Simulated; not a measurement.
**Single-point calculation of ThGe$_{2}$**

- system: ThGe$_{2}$ (6 atoms in the cell)
- method: DFT, PBE, plane waves, PAW, Ueff = 3 eV on Th f, no spin polarisation

The structure derives from a Materials Project entry. Figures and captions count atoms from 1; the log counts them from 0 in places.

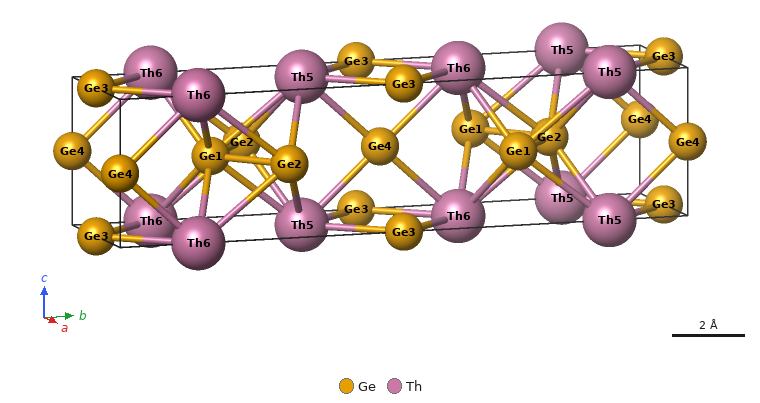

**Figure 1.** The structure as given in the input (ball-and-stick view of the cell 2 times as large as that of the calculation, set on its symmetry axes, seen slightly off an axis; atoms are numbered from 1 in the order of the input).

## Input
```yaml
crystal:
  lattice:
    - [2.0319248483, -8.3529505766, 0.0]
    - [2.0319248483, 8.3529505766, 0.0]
    - [0.0, 0.0, 4.17433162]
  atoms:
    - { symbol: Ge, position: [0.2984727781, 0.7015272219, 0.5] }
    - { symbol: Ge, position: [0.7015272219, 0.2984727781, 0.5] }
    - { symbol: Ge, position: [0.5, 0.5, 0.0] }
    - { symbol: Ge, position: [0.0, 0.0, 0.5] }
    - { symbol: Th, position: [0.1378331886, 0.8621668114, 0.0] }
    - { symbol: Th, position: [0.8621668114, 0.1378331886, 0.0] }
basis:
  ecutwfc: 420
  ecutrho_ratio: 4
kpoints:
  mp_grid: { grid: [6, 6, 6] }
hamiltonian:
  xc: pbe
  hubbard: { sites: [{ species: Th, l: f, u_eff: 3.0 }], double_counting: amf }
scf:
  occupations: { method: gaussian, width: 0.05 }
  eigensolver: { kind: davidson }
output:
  forces: true
  stress: true
```

Launch command:
```bash
dft run input.yaml --threads 8 --pin off --max-ram 12288MiB --backend cpu --events-out ev --progress --plain --runs-dir out
```

## The program's output
```
basis.fft_grid_basis auto: the FFT boxes are laid along the combinations [[1, 1, 0], [0, 1, 0], [0, 0, 1]] of the cell's own vectors, 4.064, 8.597 and 4.174 Å long. The dense box has 30×60×30 points. Along the cell's own vectors, as sized, it would have 60×60×30, 2.00 times as many. Of the 8 symmetry operations that the crystal satisfies within crystal.symmetry.tolerance (time reversal apart; of a slab, those that keep its plane) the dense box along the cell's own vectors carries 8, and the one as laid loses 4 of those. basis.fft_grid_basis: typed keeps the cell's own vectors: state it where this run's energies or levels are differenced outside the engine with another run's, or held beside a run that keeps those vectors.
Ge: projections on atomic orbitals take those of the free atom [Ar] 3d10 4s2 4p2, of charge +0.00 (hamiltonian.pseudopotentials.projection_atoms); the dataset's partial waves leave at most 1.2e-6 of an orbital's norm unspanned inside its sphere
Th: projections on atomic orbitals take those of the free atom [Xe 4f14 5d10] 5f0 6s2 6p6 6d2 7s2, of charge +0.00 (hamiltonian.pseudopotentials.projection_atoms); the dataset's partial waves leave at most 9.8e-5 of an orbital's norm unspanned inside its sphere
Engine: dft, aarch64-unknown-linux-gnu
Pseudopotentials: kind: paw
Pseudopotential: Ge, paw, valence charge 14, recommended cutoff 420 eV (normal), Ge.paw
Pseudopotential: Th, paw, valence charge 12, recommended cutoff 420 eV (normal), Th.paw
Functional definition: PBE
  parameter kappa = 0.804
  parameter beta = 0.06672455060314922
  exchange = pbe_x(kappa = kappa, mu = beta*pi^2/3)
  correlation = pbe_c(beta = beta)
davidson cushion auto → on  (block headroom 6 < Hubbard manifold empty extent 14; pin scf.eigensolver.cushion to override)
Crystal: 6 atoms, lattice volume = 141.698 Å³
Basis set: ecut = 420 eV, 2769 PW (Γ), FFT grids on a1+a2, a2, a3, exchange–correlation on 60×120×60 points (8 copies of the dense FFT grid, shifted against one another)
Bands: 46, of which v1, the nominal top of the filled ones, is band 40 counted from 1 (39 counted from 0)
Symmetry: 8 space group operations
Space group: Cmmm (ITA 65), of the structure as read, at distance tolerance 5.2e-5 Å
k-points: 52 of 216
Non-local potential: Ge, projectors of the file, l = 0: 2, l = 1: 2, l = 2: 3, l = 3: 1
Non-local potential: Th, projectors of the file, l = 0: 3, l = 1: 2, l = 2: 2, l = 3: 3
PAW form: soft (Blöchl's): semilocal exchange-correlation on the pseudo side does not see the compensation charge
PAW one-centre angular grid: Ge, 590 points (default); XC on 64 Gauss nodes
PAW one-centre angular grid: Th, 590 points (default); XC on 64 Gauss nodes
Initial density: superposition of atomic densities (chi_scale 0.1, normalization cell, long waves of neutral atoms under a Hubbard term (reshape's long-wave potential 0.08 eV rms, cloud 3.26 Å wide))
Initial wavefunctions: pseudopotential atomic-orbital guess
Functional: x = pbe(κ = 0.804, μ = 0.2195149727645171), c = pbe(β = 0.06672455060314922)
iter 1 solved again at ethr=4.86e-3 eV; its pass at ethr=1.00e-1 eV (dr2=3.89e0 eV) is discarded
SCF iter   1: F=—  HF=-43651.997303 eV  |F-HF|=—  |Δ(HF+E_count)|=         —  Δρ=3.60e-2  dr2=3.97e0  ethr=4.86e-3  ⟨swp⟩=3.3  Hψ=12897  notcnv=0
preconditioner: auto → Kerker (q_TF=auto, 2.480 Å⁻¹)  [metal: Δε(μ)=0.006 eV  Ē_g=16.686 eV  σ=0.050 eV  W_gap=0.06  n_scr=44 (ndim 8)  ℏωp=27.2 eV  f_vac=0.000  D(μ)=4.23/eV (n_scr^D=32)]
SCF iter   2: F=—  HF=-43651.273254 eV  |F-HF|=—  |Δ(HF+E_count)|=   7.24e-1  Δρ=2.10e-2  dr2=1.28e0  ethr=4.86e-3  ⟨swp⟩=3.2  Hψ=5429  notcnv=0
iter 3 solved again at ethr=1.10e-4 eV; its pass at ethr=1.60e-3 eV (dr2=8.82e-2 eV) is discarded
SCF iter   3: F=—  HF=-43651.090828 eV  |F-HF|=—  |Δ(HF+E_count)|=   1.82e-1  Δρ=6.67e-3  dr2=8.08e-2  ethr=1.10e-4  ⟨swp⟩=3.7  Hψ=13303  notcnv=0  defer=4
SCF iter   4: F=—  HF=-43651.059977 eV  |F-HF|=—  |Δ(HF+E_count)|=   3.09e-2  Δρ=2.80e-3  dr2=2.20e-2  ethr=1.01e-4  ⟨swp⟩=3.3  Hψ=6943  notcnv=0
SCF iter   5: F=—  HF=-43651.057303 eV  |F-HF|=—  |Δ(HF+E_count)|=   2.67e-3  Δρ=8.97e-4  dr2=2.87e-3  ethr=2.75e-5  ⟨swp⟩=5.4  Hψ=6873  notcnv=0
SCF iter   6: F=—  HF=-43651.057057 eV  |F-HF|=—  |Δ(HF+E_count)|=   2.47e-4  Δρ=4.21e-4  dr2=5.63e-4  ethr=3.59e-6  ⟨swp⟩=3.6  Hψ=6560  notcnv=0
SCF iter   7: F=—  HF=-43651.056995 eV  |F-HF|=—  |Δ(HF+E_count)|=   6.17e-5  Δρ=1.60e-4  dr2=5.16e-5  ethr=7.03e-7  ⟨swp⟩=3.7  Hψ=6227  notcnv=0
SCF iter   8: F=—  HF=-43651.056982 eV  |F-HF|=—  |Δ(HF+E_count)|=   1.27e-5  Δρ=8.36e-5  dr2=1.64e-5  ethr=6.45e-8  ⟨swp⟩=4.3  Hψ=7401  notcnv=0
SCF iter   9: F=—  HF=-43651.056978 eV  |F-HF|=—  |Δ(HF+E_count)|=   4.78e-6  Δρ=3.30e-5  dr2=3.73e-6  ethr=2.06e-8  ⟨swp⟩=3.4  Hψ=5561  notcnv=0
SCF iter  10: F=—  HF=-43651.056977 eV  |F-HF|=—  |Δ(HF+E_count)|=   4.52e-7  Δρ=1.13e-5  dr2=2.29e-7  ethr=4.66e-9  ⟨swp⟩=4.1  Hψ=6669  notcnv=0
SCF iter  11: F=-43651.056977 eV  HF=-43651.056977 eV  |F-HF|=2.20e-8  |Δ(HF+E_count)|=   8.90e-8  Δρ=4.25e-6  dr2=3.12e-8  ethr=2.87e-10  ⟨swp⟩=4.6  Hψ=6939  notcnv=0
SCF 1 converged in 11 iterations: F = -43651.056977 eV  dr2 = 3.12e-8
  Residual-converged pass: ⟨swp⟩=3.2  Hψ=6453  notcnv=0  max |occ|·‖R‖ = 6.5e-6 eV (tolerance 6.7e-6 eV)  dr2=3.14e-8  dr2_onsite=1.58e-8  max |Δocc| = 2.4e-9
  greatest PAW one-centre occupation: 0.998 electrons in one spin orbital (limit 2), on the Ge atom at site 3 (counted from 0), in its partial waves of l = 2
```

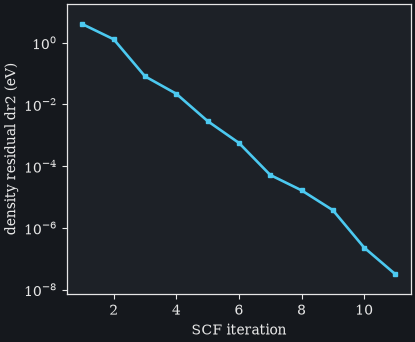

**Figure 2.** Convergence of the self-consistent field: density residual dr2 against the SCF iteration. The residual falls at every step.

```
SCF converged after 11 iterations
Free energy (F): -43651.056977 eV
Harris-Foulkes:  -43651.056977 eV  (|F-HF|=2.20e-8)
Internal energy: -43651.054598 eV  (E = F + TS)
E sigma→0 (E₀):  -43651.055787 eV
Entropy (-TS):   -0.002380 eV (-0.397 meV/atom)
Fermi energy:    12.710634 eV
--- Per-component energies (eV) ---
  E_band       = -411.609556
  E_kinetic    = 895.197067
  E_local      = -9992.037195  (includes V_loc(G=0)·N_el)
  E_nonlocal   = 1985.799186
  E_hartree    = 4325.403274
  E_xc         = -1081.242956
  E_vxc        = -615.151410  (∫ρ·V_xc dr)
  E_hubbard    = -0.007067  (on-site DFT+U / exact-exchange correction)
  E_vhub       = -0.014135  (the Hubbard potential's part of the band-sum identity)
  E_paw        = -32171.887082  (= ΣΔE_a)
  E_vpaw       = -1336.208998  (= ΣTr[D̂ρ^β])
  E_aug_tail   = 0.001231  (compensation charges beyond the density's cutoff)
  E_ewald      = -7612.281056
  E_smearing   = -0.002380  (= −TS)
  E_closure    = 0.000000  (closes the sum)
  Σ components = -43651.056977   (vs F -43651.056977, Δ=0.00e0)
DFT+U double counting: amf (around mean field; hamiltonian.hubbard.double_counting)
--- Forces (eV/Å), atoms counted from 1 ---
  atom   1  Ge    -0.00000000     0.00356571    -0.00000000
  atom   2  Ge     0.00000000    -0.00356571     0.00000000
  atom   3  Ge     0.00000000     0.00000000    -0.00000000
  atom   4  Ge    -0.00000000     0.00000000     0.00000000
  atom   5  Th     0.00000000    -0.00144305     0.00000000
  atom   6  Th    -0.00000000     0.00144305    -0.00000000
  max |Σ_I F_I| component: 3.47e-18 eV/Å
--- Stress (GPa, compression-positive) ---
        0.002408       0.000000       0.000000
        0.000000       0.000343       0.000000
        0.000000       0.000000      -0.018782
  P = ⅓ Tr σ = -0.0053 GPa (-0.053 kbar)
Occupation matrices written to [file]
```

## Results in brief

```tsv
quantity	value
outcome	converged
space group (tolerance 0.01 Å)	Cmmm (65)
electrons treated	80
free energy	−43651.0570 eV
Fermi energy	12.711 eV
pressure	−0.01 GPa
largest force (length of the vector)	0.004 eV/Å
hardware	8 threads of Arm Neoverse N1, 24 GiB of memory available, shared host
wall time	11 s (CPU time 80 s)
peak memory	1.1 GiB
```

## Remarks

Settings chosen away from the usual ones: hamiltonian.hubbard = {"sites": [{"species": "Th", "l": "f", "u_eff": 3.0}], "double_counting": "amf"}, scf.eigensolver.kind = "davidson". Spin–orbit coupling is left out, which matters for Th.
